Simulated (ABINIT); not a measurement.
# Optical-spectrum calculation of TiPd (part 1 of 2)

The run: optical-spectrum calculation of TiPd (2 atoms in the cell). Method and program: Kohn-Sham DFT of a periodic cell, LDA, PseudoDojo NC SR LDA v0.4.1 standard, no spin polarisation (ABINIT 10.8.3).

The structure derives from an entry of the Crystallography Open Database.

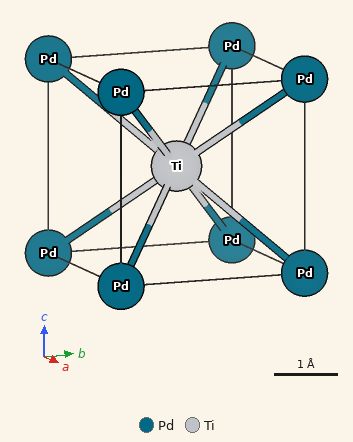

**Figure 1.** The structure as given in the input (ball-and-stick view of the cell of the calculation, seen slightly off an axis).

The input
```
ndtset 3

pp_dirpath "./"
pseudos "Pd.upf, Ti.upf"

acell 3*1.0 Angstrom
rprim
     3.1800000000     0.0000000000     0.0000000000
     0.0000000000     3.1800000000     0.0000000000
     0.0000000000     0.0000000000     3.1800000000
ntypat 2
znucl 46 22
natom 2
typat 1 2
xred
            0.0            0.0            0.0
            1/2            1/2            1/2

ecut 35.0

ngkpt 12 12 12
nshiftk 1
shiftk 0.5 0.5 0.5
istwfk *1

ixc 7

occopt 7
tsmear 0.2 eV

nstep 80

iomode 3
prteig 0
prtebands 0

nband1 19
tolvrs1 1.0e-12
prtden1 1
prtwf1 0
kptopt1 1

iscf2 -3
getden2 1
nband2 31
nbdbuf2 4
tolwfr2 1.0e-12
nstep2 120
prtden2 0
kptopt2 1

optdriver3 8
wfk_task3 "wfk_optics_fullbz"
getwfk3 2
nband3 27
kptopt3 1
prtevk3 1
inclvkb3 2
```

File optic.abi
```
&FILES
 ddkfile_1 = 'runo_DS3_1_EVK.nc',
 ddkfile_2 = 'runo_DS3_2_EVK.nc',
 ddkfile_3 = 'runo_DS3_3_EVK.nc',
 wfkfile = 'runo_DS3_WFK.nc'
/
&PARAMETERS
 broadening = 0.003675,
 domega = 0.002,
 maxomega = 0.8,
 scissor = 0.000000,
 tolerance = 0.002
/
&COMPUTATIONS
 num_lin_comp = 1,
 lin_comp = 11,
 num_nonlin_comp = 0
/
```

Hardware: 1 thread of Arm Neoverse V1, 24 GiB of memory available, shared host.

Run as:
```bash
abinit run.abi > log 2>&1
optic optic.abi > optic.log 2>&1
```

What the program printed
```
.Version 10.8.3 of ABINIT
 DATASET    1 : space group Pm -3 m (#221); Bravais cP (primitive cubic)
================================================================================
 Values of the parameters that define the memory need for DATASET  1.
     intxc =       0    ionmov =       0      iscf =       7    lmnmax =       6
     lnmax =       6     mgfft =      36  mpssoang =       3    mqgrid =    3001
     natom =       2  nloc_mem =       1    nspden =       1   nspinor =       1
    nsppol =       1      nsym =      48    n1xccc =    2501    ntypat =       2
    occopt =       7   xclevel =       1
       mpw =        2194          nfft =       46656          nkpt =          56
================================================================================
================================================================================

 DATASET    2 : space group Pm -3 m (#221); Bravais cP (primitive cubic)
================================================================================
 Values of the parameters that define the memory need for DATASET  2.
     intxc =       0    ionmov =       0      iscf =      -3    lmnmax =       6
     lnmax =       6     mgfft =      36  mpssoang =       3    mqgrid =    3001
     natom =       2  nloc_mem =       1    nspden =       1   nspinor =       1
    nsppol =       1      nsym =      48    n1xccc =    2501    ntypat =       2
    occopt =       7   xclevel =       1
       mpw =        2194          nfft =       46656          nkpt =          56
================================================================================
================================================================================

 DATASET    3 : space group Pm -3 m (#221); Bravais cP (primitive cubic)
================================================================================
 Values of the parameters that define the memory need for DATASET  3.
     intxc =       0    ionmov =       0      iscf =       7    lmnmax =       6
     lnmax =       6     mgfft =      36  mpssoang =       3    mqgrid =    3001
     natom =       2  nloc_mem =       1    nspden =       1   nspinor =       1
    nsppol =       1      nsym =      48    n1xccc =    2501    ntypat =       2
    occopt =       7   xclevel =       1
       mpw =        2194          nfft =       46656          nkpt =          56
================================================================================
================================================================================

--------------------------------------------------------------------------------
------------- Echo of variables that govern the present computation ------------
--------------------------------------------------------------------------------
 -outvars: echo values of preprocessed input variables --------
            acell      1.8897261259E+00  1.8897261259E+00  1.8897261259E+00 Bohr
              amu      1.06420000E+02  4.78800000E+01
             ecut      3.50000000E+01 Hartree
           getden1          0
           getden2          1
           getden3          0
           getwfk1          0
           getwfk2          0
           getwfk3          2
             iscf1          7
             iscf2         -3
             iscf3          7
              ixc           7
           jdtset        1    2    3
                       outvar_i_n : Printing only first  50 k-points.
         kptrlatt       12    0    0      0   12    0      0    0   12
          kptrlen      7.21119490E+01
            natom           2
            nband1         19
            nband2         31
            nband3         27
           nbdbuf1          0
           nbdbuf2          4
           nbdbuf3          0
           ndtset           3
            ngfft          36      36      36
             nkpt          56
            nstep1         80
            nstep2        120
            nstep3         80
             nsym          48
           ntypat           2
                       prtocc : prtvol=0, do not print more k-points.
                       prtocc : prtvol=0, do not print more k-points.
                       prtocc : prtvol=0, do not print more k-points.
           occopt           7
        optdriver1          0
        optdriver2          0
        optdriver3          8
           prtden1          1
           prtden2          0
           prtden3          1
        prtebands           0
           prteig           0
           prtevk1          0
           prtevk2          0
           prtevk3          1
            prtwf1          0
            prtwf2          1
            prtwf3          1
            rprim      3.1800000000E+00  0.0000000000E+00  0.0000000000E+00
                       0.0000000000E+00  3.1800000000E+00  0.0000000000E+00
                       0.0000000000E+00  0.0000000000E+00  3.1800000000E+00
           shiftk      5.00000000E-01  5.00000000E-01  5.00000000E-01
          spgroup         221
           tolvrs1     1.00000000E-12
           tolvrs2     0.00000000E+00
           tolvrs3     0.00000000E+00
           tolwfr1     0.00000000E+00
           tolwfr2     1.00000000E-12
           tolwfr3     0.00000000E+00
           tsmear      7.34986444E-03 Hartree
            typat      1  2
         wfk_task1          0
         wfk_task2          0
         wfk_task3          7
                       outvars : Printing only first  50 k-points.
           xangst      0.0000000000E+00  0.0000000000E+00  0.0000000000E+00
                       1.5900000000E+00  1.5900000000E+00  1.5900000000E+00
            xcart      0.0000000000E+00  0.0000000000E+00  0.0000000000E+00
                       3.0046645402E+00  3.0046645402E+00  3.0046645402E+00
             xred      0.0000000000E+00  0.0000000000E+00  0.0000000000E+00
                       5.0000000000E-01  5.0000000000E-01  5.0000000000E-01
            znucl       46.00000   22.00000

================================================================================

 chkinp: Checking input parameters for consistency, jdtset=   1.

 chkinp: Checking input parameters for consistency, jdtset=   2.

 chkinp: Checking input parameters for consistency, jdtset=   3.

================================================================================
== DATASET  1 ==================================================================

--- !DatasetInfo
iteration_state: {dtset: 1, }
dimensions: {natom: 2, nkpt: 56, mband: 19, nsppol: 1, nspinor: 1, nspden: 1, mpw: 2194, }
cutoff_energies: {ecut:  35.0, pawecutdg:  -1.0, }
electrons: {nelect:   3.00000000E+01, charge:   0.00000000E+00, occopt:   7.00000000E+00, tsmear:   7.34986444E-03, }
meta: {optdriver: 0, ionmov: 0, optcell: 0, iscf: 7, paral_kgb: 0, }
...

 Exchange-correlation functional for the present dataset will be:
  LDA: Perdew-Wang 92 LSD fit to Ceperley-Alder data - ixc=7
  J.P.Perdew and Y.Wang, PRB 45, 13244 (1992)

 Real(R)+Recip(G) space primitive vectors, cartesian coordinates (Bohr,Bohr^-1):
 R(1)=  6.0093291  0.0000000  0.0000000  G(1)=  0.1664079  0.0000000  0.0000000
 R(2)=  0.0000000  6.0093291  0.0000000  G(2)=  0.0000000  0.1664079  0.0000000
 R(3)=  0.0000000  0.0000000  6.0093291  G(3)=  0.0000000  0.0000000  0.1664079
 Unit cell volume ucvol=  2.1700911E+02 bohr^3
 Angles (23,13,12)=  9.00000000E+01  9.00000000E+01  9.00000000E+01 degrees

 getcut: wavevector=  0.0000  0.0000  0.0000  ngfft=  36  36  36
         ecut(hartree)=     35.000   => boxcut(ratio)=   2.24946

 getcut : COMMENT -
  Note that boxcut > 2.2 ; recall that boxcut=Gcut(box)/Gcut(sphere) = 2
  is sufficient for exact treatment of convolution.
  Such a large boxcut is a waste : you could raise ecut
  e.g. ecut=   44.275430 Hartrees makes boxcut=2

--- Pseudopotential description ------------------------------------------------
- pspini: atom type   1  psp file is ./Pd.upf
  46.00000  18.00000  180309                  znucl, zion, pspdat
12 -1012 2 -1 1222                            pspcod,pspxc,lmax,lloc,mmax
     nproj     2     2     2

- pspini: atom type   2  psp file is ./Ti.upf
  22.00000  12.00000  180309                  znucl, zion, pspdat
12 -1012 2 -1 1568                            pspcod,pspxc,lmax,lloc,mmax
     nproj     2     2     2

   1.23360541E+03                                ecore*ucvol(ha*bohr**3)
--------------------------------------------------------------------------------

================================================================================

--- !BeginCycle
iteration_state: {dtset: 1, }
solver: {iscf: 7, nstep: 80, nline: 4, wfoptalg: 0, }
tolerances: {tolvrs: 1.00E-12, }
...

     iter   Etot(hartree)      deltaE(h)  residm     vres2
 ETOT  1  -192.36117121424    -1.924E+02 2.427E-01 8.125E+03
 ETOT  2  -190.94036127885     1.421E+00 1.430E-01 2.016E+04
 ETOT  3  -193.63870198105    -2.698E+00 1.220E-01 3.711E+03
 ETOT  4  -194.08725368232    -4.486E-01 8.693E-02 1.314E+03
 ETOT  5  -194.33582585162    -2.486E-01 1.288E-01 1.634E+01
 ETOT  6  -194.33359496235     2.231E-03 1.533E-02 3.484E+01
 ETOT  7  -194.33863557430    -5.041E-03 3.913E-02 9.454E+00
 ETOT  8  -194.34051149425    -1.876E-03 8.381E-03 9.711E-04
 ETOT  9  -194.34051237295    -8.787E-07 1.766E-03 1.150E-02
 ETOT 10  -194.34051500073    -2.628E-06 5.385E-04 3.965E-04
 ETOT 11  -194.34051512224    -1.215E-07 7.294E-04 4.161E-05
 ETOT 12  -194.34051511751     4.729E-09 3.269E-04 8.514E-05
 ETOT 13  -194.34051513431    -1.680E-08 2.792E-04 7.327E-06
 ETOT 14  -194.34051513594    -1.632E-09 2.157E-04 5.615E-08
 ETOT 15  -194.34051513597    -3.104E-11 1.045E-04 8.254E-10
 ETOT 16  -194.34051513598    -1.268E-11 1.352E-04 9.895E-10
 ETOT 17  -194.34051513598     3.013E-12 4.744E-05 2.209E-10
 ETOT 18  -194.34051513598     1.251E-12 8.165E-05 3.703E-11
 ETOT 19  -194.34051513599    -8.185E-12 2.645E-05 7.516E-12
 ETOT 20  -194.34051513598     5.969E-12 4.809E-05 3.131E-15

 At SCF step   20       vres2   =  3.13E-15 < tolvrs=  1.00E-12 =>converged.

 Cartesian components of stress tensor (hartree/bohr^3)
  sigma(1 1)=  4.55614041E-04  sigma(3 2)=  0.00000000E+00
  sigma(2 2)=  4.55614041E-04  sigma(3 1)=  0.00000000E+00
  sigma(3 3)=  4.55614041E-04  sigma(2 1)=  0.00000000E+00
```
